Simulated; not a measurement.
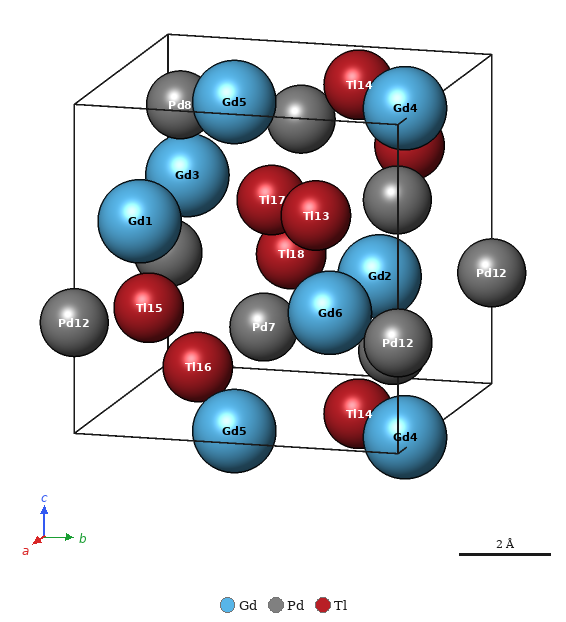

Fig. 1: The structure as given in the input (spheres-only view of the cell of the calculation, seen slightly off an axis; atoms are numbered from 1 in the order of the input). An atom can appear more than once, as a periodic image.

Single-point calculation of GdTlPd (part 1 of 2)

System: GdTlPd (disordered cell, 18 atoms in the cell).
Method: DFT, PBEsol, plane waves, PAW, spin-polarised.

The structure derives from an entry of the Crystallography Open Database. Figures and captions count atoms from 1; the log counts them from 0 in places.

## Input file
```yaml
crystal:
  lattice:
    - [7.4579597173, 0.0, 0.0]
    - [0.0, 7.4579597173, 0.0]
    - [0.0, 0.0, 7.4579597173]
  atoms:
    - { symbol: Gd, position: [0.7904300146, 0.1412356349, 0.6085836108], spin: 7.62 }
    - { symbol: Gd, position: [0.2927214596, 0.7380434142, 0.372090795], spin: 7.59 }
    - { symbol: Gd, position: [0.2693091282, 0.1377912422, 0.6380092623], spin: 7.6 }
    - { symbol: Gd, position: [0.7917749544, 0.9611770914, 0.0031799143], spin: 7.59 }
    - { symbol: Gd, position: [0.8081903837, 0.438707223, 0.993275541], spin: 7.62 }
    - { symbol: Gd, position: [0.7580665993, 0.7195949221, 0.359290491], spin: 7.6 }
    - { symbol: Pd, position: [0.5216096323, 0.4471494273, 0.2487992013] }
    - { symbol: Pd, position: [0.5299413722, 0.1918555677, 0.9102290829] }
    - { symbol: Pd, position: [0.0421215864, 0.7061514455, 0.0915932673] }
    - { symbol: Pd, position: [0.1851523002, 0.4648051868, 0.8101865465] }
    - { symbol: Pd, position: [0.5425064349, 0.865457028, 0.6654881387] }
    - { symbol: Pd, position: [0.0316870838, 0.0090952939, 0.343958639] }
    - { symbol: Tl, position: [0.9854496674, 0.7419483424, 0.7047467031] }
    - { symbol: Tl, position: [0.4154482842, 0.7093467288, -0.0211417061] }
    - { symbol: Tl, position: [0.5136704697, 0.089208555, 0.2837856867] }
    - { symbol: Tl, position: [0.1807515034, 0.1443858144, 1.0361917541] }
    - { symbol: Tl, position: [0.5406086435, 0.4769611988, 0.6407860987] }
    - { symbol: Tl, position: [0.0674841859, 0.4000228994, 0.3709267607] }
basis:
  ecutwfc: 420
kpoints:
  mp_grid: { grid: [1, 1, 1] }
hamiltonian:
  xc: pbesol
scf:
  occupations: { method: tetrahedron }
  lower_state_search: "off"
output:
  forces: true
  eigenvalues: true
  stress: true
magnetization:
  spin_polarized: true
```

Launch command:
```bash
dft run input.yaml --threads 8 --pin off --max-ram 14336MiB --backend cpu --events-out ev --progress --plain --runs-dir out
```

## Log
```
Warning: scf.occupations.method: one k-point leaves the tetrahedra no width, so the bands are filled by fermi_dirac at 0.0002 eV. In a gap the Fermi level, from which typed energy windows count, stands in the middle, and a product that sums over its own mesh keeps the tetrahedra and counts from the valence top. Type a smearing to choose the width, or fixed for an insulator
Engine: dft, aarch64-unknown-linux-gnu
Pseudopotentials: kind: paw
Pseudopotential: Gd, paw, valence charge 18, recommended cutoff 420 eV (normal), Gd.paw
Pseudopotential: Pd, paw, valence charge 18, recommended cutoff 420 eV (normal), Pd.paw
Pseudopotential: Tl, paw, valence charge 13, recommended cutoff 420 eV (normal), Tl.paw
Functional definition: PBEsol
  exchange = pbesol_x
  correlation = pbesol_c
Crystal: 18 atoms, lattice volume = 414.820 Å³
Basis set: ecut = 420 eV, 8217 PW (Γ), exchange–correlation on 100×100×100 points (8 copies of the dense FFT grid, shifted against one another)
Bands: 204, of which v1, the nominal top of the filled ones, is band 147 counted from 1 (146 counted from 0)
Symmetry: 1 space group operations
Space group: P1 (ITA 1), of the structure as read, at distance tolerance 7.5e-5 Å
Magnetic group: BNS 1.1 (UNI 1), of the structure as read, at distance tolerance 7.5e-5 Å
k-points: 1
Non-local potential: Gd, projectors of the file, l = 0: 3, l = 1: 2, l = 2: 2, l = 3: 3
Non-local potential: Pd, projectors of the file, l = 0: 2, l = 1: 2, l = 2: 2, l = 3: 1
Non-local potential: Tl, projectors of the file, l = 0: 2, l = 1: 2, l = 2: 2, l = 3: 1
PAW form: soft (Blöchl's): semilocal exchange-correlation on the pseudo side does not see the compensation charge
PAW frozen core: Gd, regenerated for the run's functional, and the local potential with it (the file was generated under x = pbe(κ = 0.804, μ = 0.2195149727645171), c = pbe(β = 0.06672455060314922))
PAW frozen core: Pd, regenerated for the run's functional, and the local potential with it (the file was generated under x = pbe(κ = 0.804, μ = 0.2195149727645171), c = pbe(β = 0.06672455060314922))
PAW frozen core: Tl, regenerated for the run's functional, and the local potential with it (the file was generated under x = pbe(κ = 0.804, μ = 0.2195149727645171), c = pbe(β = 0.06672455060314922))
PAW one-centre angular grid: Gd, 590 points (default); XC on 64 Gauss nodes
PAW one-centre angular grid: Pd, 590 points (default); XC on 64 Gauss nodes
PAW one-centre angular grid: Tl, 590 points (default); XC on 64 Gauss nodes
Initial density: superposition of atomic densities (chi_scale 0.1, normalization cell, long waves kept (reshape's long-wave potential 0.09 eV rms))
Starting moments: Σ|m| = 45.62 μB on 6 of 18 sites
Initial wavefunctions: pseudopotential atomic-orbital guess
Functional: x = pbesol(κ = 0.804, μ = 0.12345679012345678), c = pbesol(β = 0.046)
SCF iter   1: F=—  HF=-164871.440426 eV  |F-HF|=—  |Δ(HF+E_count)|=         —  Δρ=6.32e-1 (↑3.03e-1 ↓6.32e-1)  dr2=5.92e3  dr2_m=1.76e2  M=10.000 μB ∫|m|=10.430 μB  β_m=0.02  ethr=3.10e-3  ⟨swp⟩=6.0  Hψ=1407  notcnv=0
Mixer restart at iter 1: flushing history
preconditioner: auto → Resta (q_TF=auto, 2.576 Å⁻¹)  ε∞=6.7  [insulator: Δε(μ)=0.041 eV  Ē_g=11.685 eV  σ=0.000 eV  W_gap=1.00  n_scr=122 (ndim 8)  ℏωp=27.9 eV  f_vac=0.000  D(μ)=0.00/eV (n_scr^D=0)  ε∞_Penn≈6.7]
spin=Collinear: Resta preconditioning applied to the charge; magnetization (m = ρ↑ − ρ↓) channel mixes plain (no charge-response kernel on spin).
SCF iter   2: F=—  HF=-164736.361243 eV  |F-HF|=—  |Δ(HF+E_count)|=    1.35e2  Δρ=5.71e-1 (↑2.82e-1 ↓5.71e-1)  dr2=4.97e3  dr2_m=1.44e2  M=10.000 μB ∫|m|=10.655 μB  β_m=0.03  ethr=3.10e-3  ⟨swp⟩=3.0  Hψ=805  notcnv=0  defer=61
Mixer restart at iter 2: flushing history
SCF iter   3: F=—  HF=-164645.683569 eV  |F-HF|=—  |Δ(HF+E_count)|=    9.07e1  Δρ=2.56e-1 (↑2.23e-1 ↓2.56e-1)  dr2=1.74e3  dr2_m=4.99e1  M=32.000 μB ∫|m|=35.246 μB  β_m=0.04  ethr=3.10e-3  ⟨swp⟩=3.5  Hψ=820  notcnv=0  defer=60
Mixer restart at iter 3: flushing history
SCF iter   4: F=—  HF=-164617.072890 eV  |F-HF|=—  |Δ(HF+E_count)|=    2.86e1  Δρ=2.08e-1 (↑1.63e-1 ↓2.08e-1)  dr2=3.60e2  dr2_m=8.92e1  M=43.989 μB ∫|m|=46.258 μB  β_m=0.10  ethr=3.10e-3  ⟨swp⟩=4.0  Hψ=649  notcnv=0  defer=60
Mixer restart at iter 4: flushing history
SCF iter   5: F=—  HF=-164607.989373 eV  |F-HF|=—  |Δ(HF+E_count)|=    9.08e0  Δρ=1.93e-1 (↑1.44e-1 ↓1.93e-1)  dr2=2.49e2  dr2_m=7.89e1  M=44.000 μB ∫|m|=46.228 μB  β_m=0.16  ethr=3.10e-3  ⟨swp⟩=2.0  Hψ=523  notcnv=0  defer=60
Mixer restart at iter 5: flushing history
SCF iter   6: F=—  HF=-164597.669898 eV  |F-HF|=—  |Δ(HF+E_count)|=    1.03e1  Δρ=1.69e-1 (↑1.18e-1 ↓1.69e-1)  dr2=1.50e2  dr2_m=6.09e1  M=44.000 μB ∫|m|=45.849 μB  β_m=0.25  ethr=3.10e-3  ⟨swp⟩=4.0  Hψ=559  notcnv=0  defer=60
Mixer restart at iter 6: flushing history
SCF iter   7: F=—  HF=-164587.133672 eV  |F-HF|=—  |Δ(HF+E_count)|=    1.05e1  Δρ=1.32e-1 (↑8.73e-2 ↓1.32e-1)  dr2=7.16e1  dr2_m=3.74e1  M=42.000 μB ∫|m|=44.600 μB  β_m=0.42  ethr=3.10e-3  ⟨swp⟩=3.5  Hψ=643  notcnv=0  defer=60
Mixer restart at iter 7: flushing history
SCF iter   8: F=—  HF=-164578.204935 eV  |F-HF|=—  |Δ(HF+E_count)|=    8.93e0  Δρ=8.68e-2 (↑5.04e-2 ↓8.68e-2)  dr2=2.63e1  dr2_m=1.50e1  M=42.000 μB ∫|m|=43.782 μB  β_m=0.68  ethr=3.10e-3  ⟨swp⟩=4.0  Hψ=701  notcnv=0  defer=60
Mixer restart at iter 8: flushing history
SCF iter   9: F=—  HF=-164574.818223 eV  |F-HF|=—  |Δ(HF+E_count)|=    3.39e0  Δρ=3.75e-2 (↑1.88e-2 ↓3.75e-2)  dr2=7.03e0  dr2_m=2.07e0  M=42.000 μB ∫|m|=42.855 μB  β_m=0.30  ethr=3.10e-3  ⟨swp⟩=3.5  Hψ=790  notcnv=0  defer=60
Mixer restart at iter 9: flushing history
spin-set hold released at iteration 9 (site moments contracting): the magnetisation degrees of freedom join the quasi-Newton model from the next iteration; the mixer history was flushed
SCF iter  10: F=—  HF=-164584.015048 eV  |F-HF|=—  |Δ(HF+E_count)|=    9.20e0  Δρ=2.62e-2 (↑1.56e-2 ↓2.62e-2)  dr2=1.97e0  dr2_m=1.21e0  M=42.000 μB ∫|m|=42.717 μB  β_m=0.65  ethr=2.39e-3  ⟨swp⟩=3.0  Hψ=592  notcnv=0  defer=60
SCF iter  11: F=—  HF=-164594.891771 eV  |F-HF|=—  |Δ(HF+E_count)|=    1.09e1  Δρ=1.91e-2 (↑1.91e-2 ↓1.89e-2)  dr2=6.99e0  dr2_m=1.54e-2  M=42.000 μB ∫|m|=42.909 μB  β_m=0.53  ethr=6.71e-4  ⟨swp⟩=4.5  Hψ=935  notcnv=0  defer=60
SCF iter  12: F=—  HF=-164593.519973 eV  |F-HF|=—  |Δ(HF+E_count)|=    1.37e0  Δρ=4.65e-3 (↑1.70e-3 ↓4.65e-3)  dr2=2.06e-1  dr2_m=9.83e-3  M=42.000 μB ∫|m|=42.766 μB  β_m=0.67  ethr=6.71e-4  ⟨swp⟩=5.0  Hψ=832  notcnv=0  defer=60
SCF iter  13: F=—  HF=-164593.512427 eV  |F-HF|=—  |Δ(HF+E_count)|=   7.55e-3  Δρ=3.98e-3 (↑1.52e-3 ↓3.98e-3)  dr2=1.48e-1  dr2_m=6.76e-3  M=42.000 μB ∫|m|=42.542 μB  β_m=0.52  ethr=7.01e-5  ⟨swp⟩=3.5  Hψ=824  notcnv=0  defer=60
SCF iter  14: F=—  HF=-164593.472779 eV  |F-HF|=—  |Δ(HF+E_count)|=   3.96e-2  Δρ=7.24e-4 (↑6.14e-4 ↓7.24e-4)  dr2=9.26e-3  dr2_m=1.60e-4  M=42.000 μB ∫|m|=42.660 μB  β_m=0.57  ethr=5.03e-5  ⟨swp⟩=3.5  Hψ=732  notcnv=0  defer=60
SCF iter  15: F=—  HF=-164593.472138 eV  |F-HF|=—  |Δ(HF+E_count)|=   6.41e-4  Δρ=3.88e-4 (↑2.41e-4 ↓3.88e-4)  dr2=1.82e-3  dr2_m=9.42e-5  M=42.000 μB ∫|m|=42.631 μB  β_m=0.67  ethr=3.15e-6  ⟨swp⟩=3.5  Hψ=759  notcnv=0  defer=60
SCF iter  16: F=—  HF=-164593.472481 eV  |F-HF|=—  |Δ(HF+E_count)|=   3.43e-4  Δρ=3.65e-4 (↑1.68e-4 ↓3.65e-4)  dr2=1.60e-3  dr2_m=6.06e-5  M=42.000 μB ∫|m|=42.620 μB  β_m=0.63  ethr=6.20e-7  ⟨swp⟩=4.0  Hψ=745  notcnv=0  defer=60
SCF iter  17: F=—  HF=-164593.472372 eV  |F-HF|=—  |Δ(HF+E_count)|=   1.09e-4  Δρ=1.06e-4 (↑9.05e-5 ↓1.06e-4)  dr2=1.95e-4  dr2_m=4.47e-6  M=42.000 μB ∫|m|=42.615 μB  β_m=0.59  ethr=5.46e-7  ⟨swp⟩=3.5  Hψ=703  notcnv=0  defer=60
SCF iter  18: F=—  HF=-164593.472308 eV  |F-HF|=—  |Δ(HF+E_count)|=   6.39e-5  Δρ=5.15e-5 (↑4.47e-5 ↓5.15e-5)  dr2=4.59e-5  dr2_m=1.07e-6  M=42.000 μB ∫|m|=42.614 μB  β_m=0.56  ethr=6.62e-8  ⟨swp⟩=4.0  Hψ=641  notcnv=0  defer=60
SCF iter  19: F=—  HF=-164593.472339 eV  |F-HF|=—  |Δ(HF+E_count)|=   3.14e-5  Δρ=1.89e-5 (↑1.75e-5 ↓1.89e-5)  dr2=6.86e-6  dr2_m=1.80e-7  M=42.000 μB ∫|m|=42.614 μB  β_m=0.62  ethr=1.56e-8  ⟨swp⟩=3.5  Hψ=627  notcnv=0  defer=60
SCF iter  20: F=—  HF=-164593.472341 eV  |F-HF|=—  |Δ(HF+E_count)|=   1.83e-6  Δρ=2.23e-5 (↑1.40e-5 ↓2.23e-5)  dr2=7.31e-6  dr2_m=1.45e-7  M=42.000 μB ∫|m|=42.614 μB  β_m=0.49  ethr=2.34e-9  ⟨swp⟩=4.0  Hψ=736  notcnv=0  defer=60
SCF iter  21: F=—  HF=-164593.472340 eV  |F-HF|=—  |Δ(HF+E_count)|=   9.63e-7  Δρ=6.38e-6 (↑5.51e-6 ↓6.38e-6)  dr2=7.52e-7  dr2_m=1.38e-8  M=42.000 μB ∫|m|=42.614 μB  β_m=0.52  ethr=2.34e-9  ⟨swp⟩=3.5  Hψ=825  notcnv=0  defer=60
SCF iter  22: F=—  HF=-164593.472340 eV  |F-HF|=—  |Δ(HF+E_count)|=   8.95e-8  Δρ=3.21e-6 (↑2.38e-6 ↓3.21e-6)  dr2=1.35e-7  dr2_m=3.07e-9  M=42.000 μB ∫|m|=42.614 μB  β_m=0.49  ethr=2.56e-10  ⟨swp⟩=2.0  Hψ=512  notcnv=0  defer=60
SCF iter  23: F=-164593.472340 eV  HF=-164593.472340 eV  |F-HF|=7.37e-8  |Δ(HF+E_count)|=   1.21e-8  Δρ=2.29e-6 (↑1.41e-6 ↓2.29e-6)  dr2=7.29e-8  dr2_m=3.21e-9  M=42.000 μB ∫|m|=42.614 μB  ethr=3.40e-11  ⟨swp⟩=12.5  Hψ=2073  notcnv=0
SCF 1 converged in 23 iterations: F = -164593.472340 eV  dr2 = 7.29e-8
  greatest PAW one-centre occupation: 0.999 electrons in one spin orbital (limit 2), on the Gd atom at site 3 (counted from 0), in its partial waves of l = 0
```

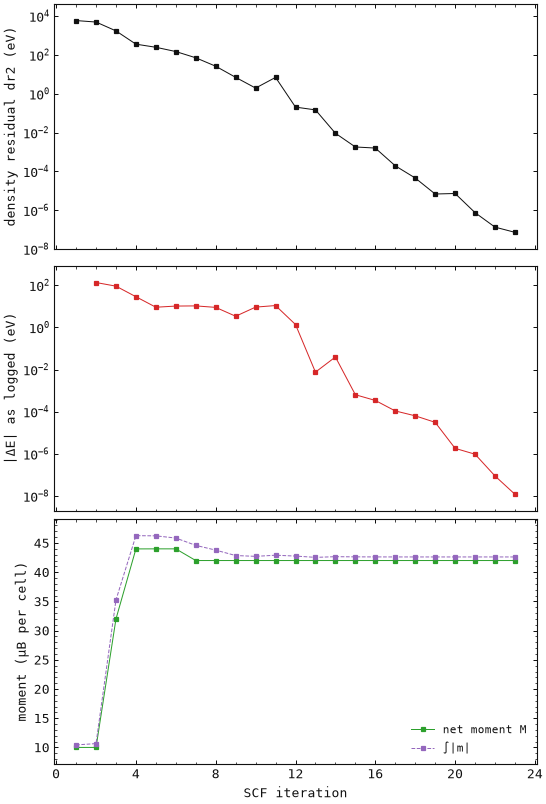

Fig. 2: Convergence of the self-consistent field: density residual dr2, size of the energy change and magnetic moment against the SCF iteration. The residual comes down, with one marked jump up, by a factor of about 4, at step 11. The net moment goes from 10.0 to 42.0 μB per cell.

Run time: the run behind this (18 atoms in its input) needed 6.1 s of wall time on 8 threads of Arm Neoverse V1, with a peak memory of 0.88 GiB. The host was shared with other jobs. The program was a development build.
